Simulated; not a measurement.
**LiGa$_{4}$O$_{6}$ (charge +1): single-point calculation**

System: LiGa$_{4}$O$_{6}$ (defect cell, 11 atoms in the cell, total charge +1).
Method: DFT PBEsol, scalar-relativistic, plane waves, PAW, PAW set soft_1, no spin polarisation.

The structure derives from an entry of the Crystallography Open Database. Figures and captions count atoms from 1; the log counts them from 0 in places.

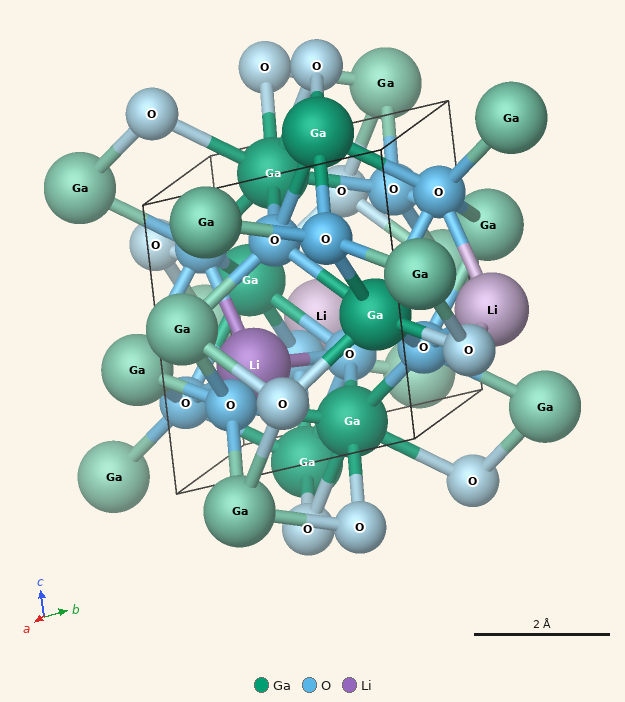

**Figure 1.** The structure (ball-and-stick view of the reduced cell, seen at an oblique angle; neighbours outside the cell are drawn fainter).

Input
```yaml
crystal:
  lattice:
    - [2.5002103636, 1.4434971265, 4.4832021753]
    - [-2.5002103636, 1.4434971265, 4.4832021753]
    - [0.0, -2.8869942529, 4.4832021753]
  atoms:
    - { symbol: Ga, position: [0.3557073131, 0.3557073131, 0.3557073131] }
    - { symbol: Ga, position: [0.1442926869, 0.1442926869, 0.1442926869] }
    - { symbol: Ga, position: [0.6442926869, 0.6442926869, 0.6442926869] }
    - { symbol: Ga, position: [0.8557073131, 0.8557073131, 0.8557073131] }
    - { symbol: O, position: [0.5527715143, 0.9472284857, 0.25] }
    - { symbol: O, position: [0.25, 0.5527715143, 0.9472284857] }
    - { symbol: O, position: [0.9472284857, 0.25, 0.5527715143] }
    - { symbol: O, position: [0.4472284857, 0.0527715143, 0.75] }
    - { symbol: O, position: [0.75, 0.4472284857, 0.0527715143] }
    - { symbol: O, position: [0.0527715143, 0.75, 0.4472284857] }
    - { symbol: Li, position: [-0.2764052166, 1.2763662978, 0.3367414053] }
total_charge: 1
basis:
  ecutwfc: 420
kpoints:
  mp_grid: { grid: [6, 6, 6] }
hamiltonian:
  xc: pbesol
  pseudopotentials: { kind: paw, paw: { folder: soft_1 } }
scf:
  occupations: { method: gaussian, width: 0.05 }
output:
  forces: true
  stress: true
  eigenvalues: true
  write_density: true
  write_potential: true
  elf: true
  volumetric_format: npy
```

Hardware: 4 threads of Arm Neoverse N1, 24 GiB of memory available, shared host.

Launch command:
```bash
dft run input.yaml --threads 4 --pin off --max-ram 8192MiB --backend cpu --events-out ev --progress --plain --runs-dir out
```

Log
```
Warning: [file] the record states the generating functional pbe (its physics header spells it `PBE`), which answers neither for hamiltonian.xc's functional nor for the pbesol family's — results may be inconsistent (PPs are generated against a specific XC)
Warning: [file] the record states the generating functional pbe (its physics header spells it `PBE`), which answers neither for hamiltonian.xc's functional nor for the pbesol family's — results may be inconsistent (PPs are generated against a specific XC)
Warning: [file] the record states the generating functional pbe (its physics header spells it `PBE`), which answers neither for hamiltonian.xc's functional nor for the pbesol family's — results may be inconsistent (PPs are generated against a specific XC)
Engine: dft, aarch64-unknown-linux-gnu
Pseudopotentials: kind: paw
Pseudopotential: Ga, paw, valence charge 13, recommended cutoff 420 eV (normal), [file]
Pseudopotential: O, paw, valence charge 6, recommended cutoff 420 eV (normal), [file]
Pseudopotential: Li, paw, valence charge 3, recommended cutoff 420 eV (normal), [file]
Functional definition: PBEsol
  exchange = pbesol_x
  correlation = pbesol_c
Crystal: 11 atoms, lattice volume = 97.081 Å³
Basis set: ecut = 420 eV, 1899 PW (Γ), exchange–correlation on 72×72×72 points (8 copies of the dense FFT grid, shifted against one another)
Bands: 56, of which v1, the nominal top of the filled ones, is band 45 counted from 1 (44 counted from 0)
Symmetry: 1 space group operations
Space group: P1 (ITA 1), of the structure as read, at distance tolerance 4.6e-5 Å
k-points: 112 of 216 (time reversal used)
Non-local potential: Ga, projectors of the file, l = 0: 2, l = 1: 2, l = 2: 3, l = 3: 1
Non-local potential: O, projectors of the file, l = 0: 2, l = 1: 2, l = 2: 1
Non-local potential: Li, projectors of the file, l = 0: 3, l = 1: 2, l = 2: 1
PAW form: soft (Blöchl's): semilocal exchange-correlation on the pseudo side does not see the compensation charge
PAW frozen core: Ga, regenerated for the run's functional, and the local potential with it (the file was generated under x = pbe(κ = 0.804, μ = 0.2195149727645171), c = pbe(β = 0.06672455060314922))
PAW frozen core: O, regenerated for the run's functional, and the local potential with it (the file was generated under x = pbe(κ = 0.804, μ = 0.2195149727645171), c = pbe(β = 0.06672455060314922))
PAW one-centre angular grid: Ga, 590 points (default); XC on 64 Gauss nodes
PAW one-centre angular grid: O, 110 points (default); XC on 64 Gauss nodes
PAW one-centre angular grid: Li, 110 points (default); XC on 64 Gauss nodes
Initial density: superposition of atomic densities (chi_scale 0.1, normalization cell, long waves kept (reshape's long-wave potential 0.02 eV rms))
Initial wavefunctions: pseudopotential atomic-orbital guess
Functional: x = pbesol(κ = 0.804, μ = 0.12345679012345678), c = pbesol(β = 0.046)
SCF iter   1: F=—  HF=-18557.519526 eV  |F-HF|=—  |Δ(HF+E_count)|=         —  Δρ=1.75e-1  dr2=1.55e1  ethr=3.10e-3  ⟨swp⟩=5.4  Hψ=22699  notcnv=0  defer=59
preconditioner: auto → Resta (q_TF=auto, 2.694 Å⁻¹)  ε∞=4.2  [insulator: Δε(μ)=2.431 eV  Ē_g=19.842 eV  σ=0.050 eV  W_gap=1.00  n_scr=26 (ndim 8)  ℏωp=35.4 eV  f_vac=0.000  D(μ)=0.00/eV (n_scr^D=0)  ε∞_Penn≈4.2]
SCF iter   2: F=—  HF=-18552.402981 eV  |F-HF|=—  |Δ(HF+E_count)|=    5.12e0  Δρ=7.62e-2  dr2=3.63e0  ethr=3.10e-3  ⟨swp⟩=2.9  Hψ=13141  notcnv=0  defer=619
SCF iter   3: F=—  HF=-18550.781495 eV  |F-HF|=—  |Δ(HF+E_count)|=    1.62e0  Δρ=2.22e-2  dr2=3.74e-1  ethr=3.10e-3  ⟨swp⟩=2.5  Hψ=10689  notcnv=0  defer=619
SCF iter   4: F=—  HF=-18550.563913 eV  |F-HF|=—  |Δ(HF+E_count)|=   2.18e-1  Δρ=7.65e-3  dr2=4.62e-2  ethr=4.16e-4  ⟨swp⟩=2.2  Hψ=12077  notcnv=0  defer=640
SCF iter   5: F=—  HF=-18550.584958 eV  |F-HF|=—  |Δ(HF+E_count)|=   2.10e-2  Δρ=1.49e-3  dr2=3.59e-3  ethr=5.13e-5  ⟨swp⟩=2.0  Hψ=10516  notcnv=0  defer=640
SCF iter   6: F=—  HF=-18550.584554 eV  |F-HF|=—  |Δ(HF+E_count)|=   4.05e-4  Δρ=4.10e-4  dr2=1.80e-4  ethr=3.99e-6  ⟨swp⟩=2.0  Hψ=9879  notcnv=0  defer=640
SCF iter   7: F=—  HF=-18550.584745 eV  |F-HF|=—  |Δ(HF+E_count)|=   1.91e-4  Δρ=2.99e-4  dr2=5.17e-5  ethr=2.00e-7  ⟨swp⟩=2.0  Hψ=10492  notcnv=0  defer=640
SCF iter   8: F=—  HF=-18550.584677 eV  |F-HF|=—  |Δ(HF+E_count)|=   6.75e-5  Δρ=7.34e-5  dr2=4.77e-6  ethr=5.74e-8  ⟨swp⟩=2.0  Hψ=10459  notcnv=0  defer=640
SCF iter   9: F=—  HF=-18550.584688 eV  |F-HF|=—  |Δ(HF+E_count)|=   1.06e-5  Δρ=2.19e-5  dr2=3.58e-7  ethr=5.30e-9  ⟨swp⟩=2.0  Hψ=8956  notcnv=0  defer=640
SCF iter  10: F=-18550.584688 eV  HF=-18550.584688 eV  |F-HF|=4.67e-9  |Δ(HF+E_count)|=   1.90e-7  Δρ=4.73e-6  dr2=2.05e-8  ethr=1.11e-10  ⟨swp⟩=15.1  Hψ=46950  notcnv=0
SCF 1 converged in 10 iterations: F = -18550.584688 eV  dr2 = 2.05e-8
  greatest PAW one-centre occupation: 1.002 electrons in one spin orbital (limit 2), on the Li atom at site 10 (counted from 0), in its partial waves of l = 0
```

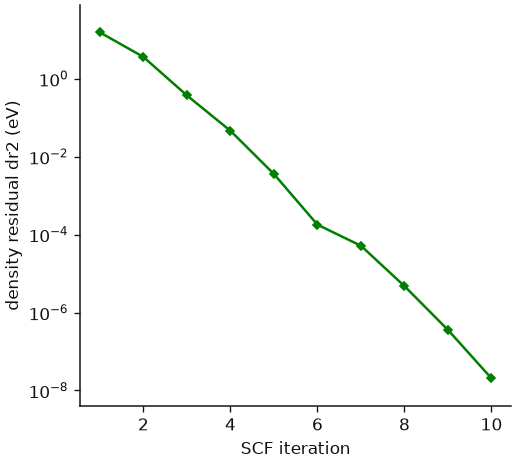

**Figure 2.** Convergence of the self-consistent field: density residual dr2 against the SCF iteration. The residual falls at every step.

```
SCF converged after 10 iterations
Free energy (F): -18550.584688 eV
Harris-Foulkes:  -18550.584688 eV  (|F-HF|=4.67e-9)
Internal energy: -18550.584688 eV  (E = F + TS)
E sigma→0 (E₀):  -18550.584688 eV
Fermi energy:    10.869412 eV
--- Per-component energies (eV) ---
  E_band       = -35.507401
  E_kinetic    = 1482.498470
  E_local      = -6414.437124  (includes V_loc(G=0)·N_el)
  E_nonlocal   = -43.106312
  E_hartree    = 3841.590933
  E_xc         = -675.104787
  E_vxc        = -769.739950  (∫ρ·V_xc dr)
  E_paw        = -8813.090758  (= ΣΔE_a)
  E_vpaw       = -1973.909243  (= ΣTr[D̂ρ^β])
  E_aug_tail   = 0.004256  (compensation charges beyond the density's cutoff)
  E_ewald      = -7932.603010
  E_core_change = 3.663644  (= ΣΔE_core)
  E_smearing   = -0.000000  (= −TS)
  E_closure    = 0.000000  (closes the sum)
  E_deformation_potential = 20.225768  (in the stress; not in F)
  Σ components = -18550.584688   (vs F -18550.584688, Δ=0.00e0)
--- Forces (eV/Å), atoms counted from 1 ---
  atom   1  Ga    -4.92938173    -1.85444218    -5.89145107
  atom   2  Ga     5.53828819     3.90833625     2.18592726
  atom   3  Ga    -0.31801771    -0.02254147    -0.37689189
  atom   4  Ga     0.40582708    -0.08827760     1.06321851
  atom   5  O     -0.00224351     0.05844915     0.06030688
  atom   6  O      0.09954283    -0.20137554    -0.04266841
  atom   7  O     -0.29934111     0.17988436    -0.70975830
  atom   8  O     -0.13318381     0.75402695    -0.00806534
  atom   9  O     -4.75141209    14.10673312    -5.36926289
  atom  10  O     -0.51853988     0.23409544     0.19947829
  atom  11  Li     4.90846266   -17.07493170     8.88917980
  max |Σ_I F_I| component: 4.32e-5 eV/Å
--- Stress (GPa, compression-positive) ---
       30.491332       2.329492      15.723819
        2.329539      43.373364      -2.802867
       15.723771      -2.802839      21.271235
  P = ⅓ Tr σ = 31.7120 GPa (317.120 kbar)
--- Band table (eV; the first three rows and the last of 112) ---
  k-point 0: bands = ["-35.0421", "-9.3172", "-8.0796", "-7.5437", "-7.4485", "-7.1411", "-7.0038", "-3.5138", "-3.4479", "-3.4285", "-3.3375", "-3.3158", "-3.2170", "-3.1950", "-3.0790", "-3.0628", "-3.0134", "-2.5751", "-2.5579", "-2.5239", "-2.5061", "-2.4857", "-2.4634", "-2.3523", "-2.3199", "-1.8150", "-1.7985", "1.9297", "2.9653", "3.9974", "4.2358", "5.0448", "5.2685", "5.6511", "6.1579", "6.2389", "8.0826", "8.2004", "8.4408", "8.6606", "8.9065", "9.1176", "9.2289", "9.4198", "9.4507", "12.1817", "15.6700", "16.0887", "17.6631", "18.8524", "19.3797", "19.6596", "19.8302", "20.3559", "20.7221", "21.3986"]
  k-point 1: bands = ["-35.0421", "-9.2297", "-8.0832", "-7.6004", "-7.4507", "-7.1773", "-7.0320", "-3.5310", "-3.4357", "-3.4137", "-3.3340", "-3.3161", "-3.2271", "-3.1654", "-3.0944", "-3.0486", "-3.0015", "-2.5761", "-2.5697", "-2.5345", "-2.5185", "-2.4774", "-2.4414", "-2.3652", "-2.3184", "-1.9070", "-1.8433", "2.0634", "2.9474", "3.6073", "4.5383", "4.9546", "5.7230", "5.8853", "6.3791", "6.6653", "7.5738", "8.1185", "8.1797", "8.5187", "8.7699", "8.9310", "9.0687", "9.3393", "9.4554", "12.9102", "15.6387", "16.3083", "17.3804", "18.4587", "19.0584", "19.7204", "20.3006", "20.6377", "20.9427", "21.3935"]
  k-point 2: bands = ["-35.0420", "-9.0012", "-8.1708", "-7.6841", "-7.4556", "-7.2541", "-7.0864", "-3.5483", "-3.4290", "-3.4001", "-3.3171", "-3.3122", "-3.2233", "-3.1479", "-3.1103", "-3.0210", "-2.9757", "-2.6028", "-2.5787", "-2.5487", "-2.5138", "-2.4673", "-2.4177", "-2.3882", "-2.2920", "-2.0786", "-1.9605", "2.2873", "3.1297", "3.2470", "4.7245", "5.3387", "5.8272", "6.4021", "6.7871", "7.0502", "7.3227", "7.5996", "8.0190", "8.3115", "8.4096", "8.6921", "8.7808", "9.2435", "9.4437", "14.2206", "15.4810", "16.3454", "16.7931", "18.3493", "18.8139", "19.9470", "20.2142", "20.5985", "21.0675", "21.5345"]
  k-point 111: bands = ["-35.0420", "-8.6419", "-8.3645", "-8.0211", "-7.4837", "-7.2689", "-7.0168", "-3.5478", "-3.4792", "-3.4590", "-3.3967", "-3.3028", "-3.2232", "-3.1236", "-3.0516", "-2.8590", "-2.7993", "-2.6860", "-2.6089", "-2.6013", "-2.5098", "-2.4755", "-2.4213", "-2.4045", "-2.3270", "-1.9992", "-1.9651", "2.8207", "3.2337", "4.7004", "5.1010", "5.2764", "5.4370", "5.6766", "5.8299", "6.6034", "6.8017", "7.6055", "7.8981", "8.0952", "8.2063", "8.6172", "8.8079", "9.3864", "9.4386", "14.7769", "15.3992", "16.7606", "17.2460", "17.8690", "18.8217", "20.1698", "20.5022", "20.7739", "21.0460", "21.6032"]
```

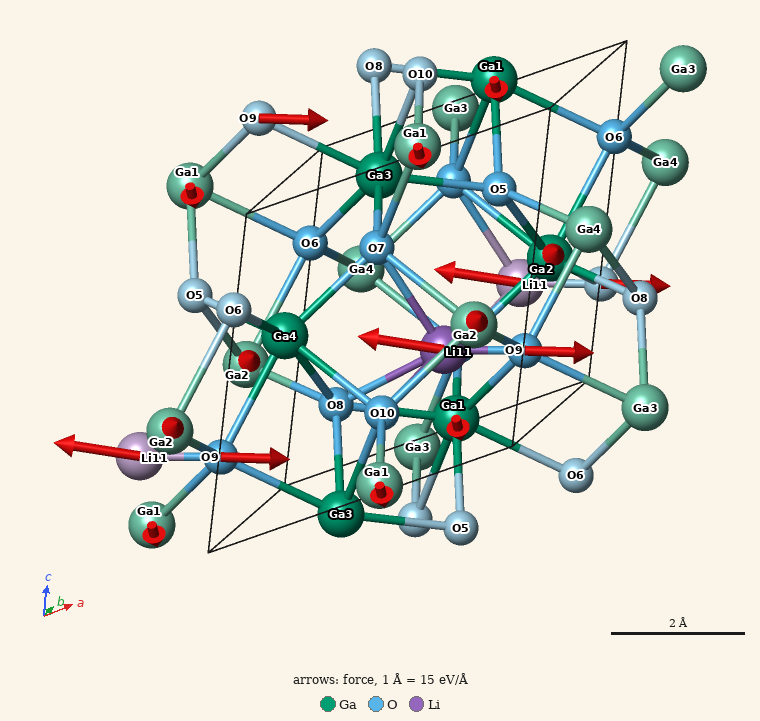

**Figure 3.** Forces on the atoms as red arrows (ball-and-stick view of the reduced cell, seen slightly off an axis; neighbours outside the cell are drawn fainter; atoms are numbered from 1 in the order of the input); the smallest are left out. The largest act on Li11 (19.87 eV/Å); O9 (15.82 eV/Å); Ga1 (7.90 eV/Å); Ga2 (7.12 eV/Å). The geometry is not a stationary point of this energy.

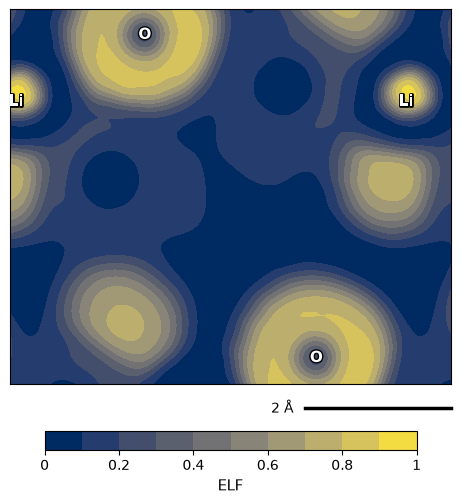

**Figure 4.** Electron localisation function on the (010) plane of the calculation cell. The section cuts through O and Li sites. The strong features right at Li lie inside the PAW spheres (semicore, d or f shells) and say nothing about bonding. Core electrons are frozen (PAW), so the fields are smoothed inside the atomic spheres.

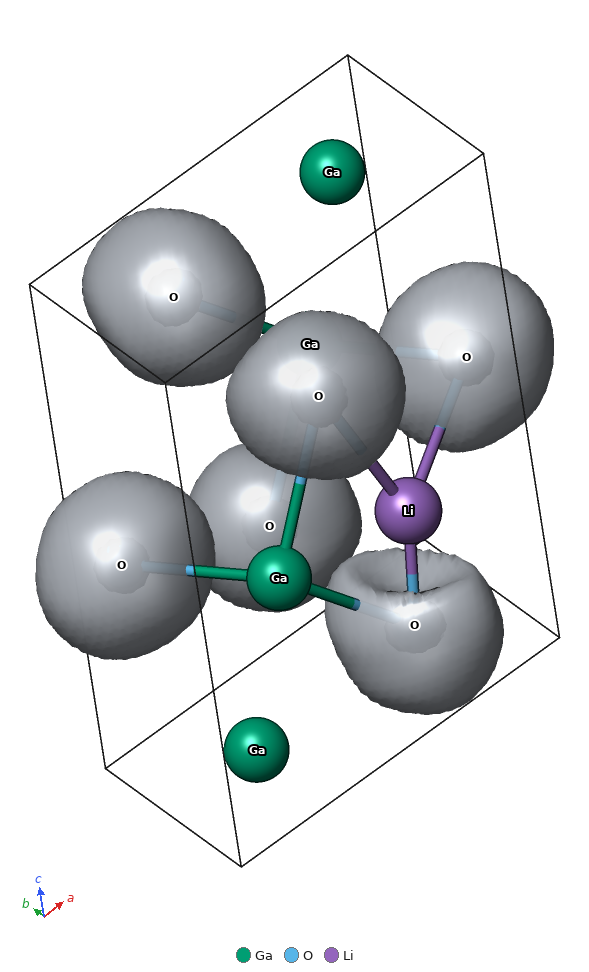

**Figure 5.** Isosurface of the ELF at 0.6 (grey), seen slightly off an axis. Only the valence region is drawn (cores and ρ < 0.01 e/Å³ removed). Sticks mark near contacts. The outline is the calculation cell. Profiles from the grid: Li–O (1.23 Å): the ELF is about 0.65 at the midpoint. Ga–O (1.93 Å): the ELF is about 0.35 at the midpoint.

Key numbers

```json
{"quantity": "outcome", "value": "converged"}
{"quantity": "electrons treated", "value": "90"}
{"quantity": "free energy", "value": "−18550.5847 eV"}
{"quantity": "Fermi energy", "value": "10.869 eV"}
{"quantity": "gap on the k-point mesh", "value": "2.63 eV"}
{"quantity": "pressure", "value": "31.71 GPa"}
{"quantity": "largest force (length of the vector)", "value": "19.866 eV/Å"}
{"quantity": "wall time", "value": "48 s (CPU time 3.2 min)"}
{"quantity": "peak memory", "value": "0.72 GiB"}
```

Warnings of the run: the PAW datasets were made with another functional.
